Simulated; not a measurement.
# Relaxation around Hf on the Ga site in Ga₂O₃

Hf on the Ga site in Ga₂O₃, a crystal with space group C2/m: charge state −1, in a supercell of 120 atoms. The atoms were relaxed with r²SCAN.

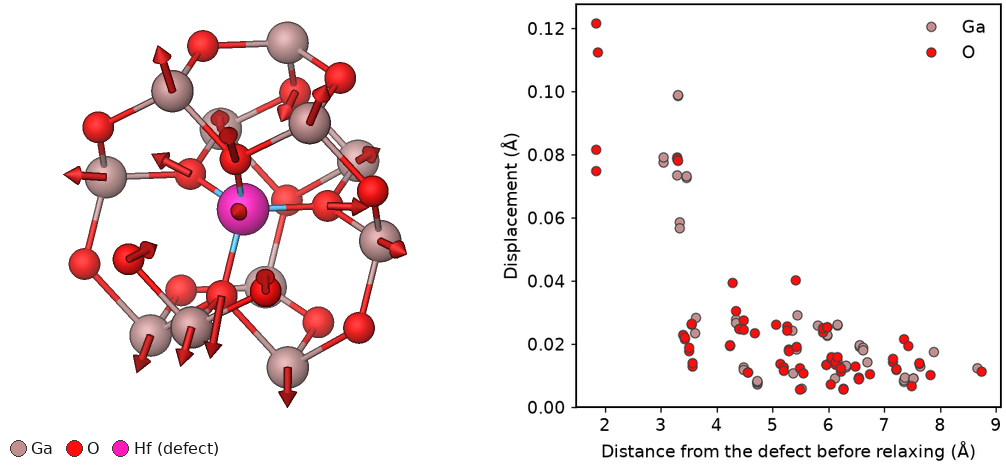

Left: the surroundings of the defect before relaxing, with arrows 12 times as long as the displacements. Right: how far each other atom moves.

The nearest neighbours of the Hf atom are four O. Their distance from it grows from 1.84 to 1.94 Å on average. The largest displacement of another atom is 0.12 Å; beyond 4.6 Å, half the shortest distance between a defect and its periodic image, no atom moves by more than 0.05 Å.

Measured cost: 14 s on 1 × NVIDIA GB200 (shared by up to 2 runs) with 32 threads of Arm Neoverse V2, shared host (relaxation of atoms, r2SCAN, HfGa47O72, 120 atoms, charge -1, k-mesh 1×1×1, cutoff 500 eV).
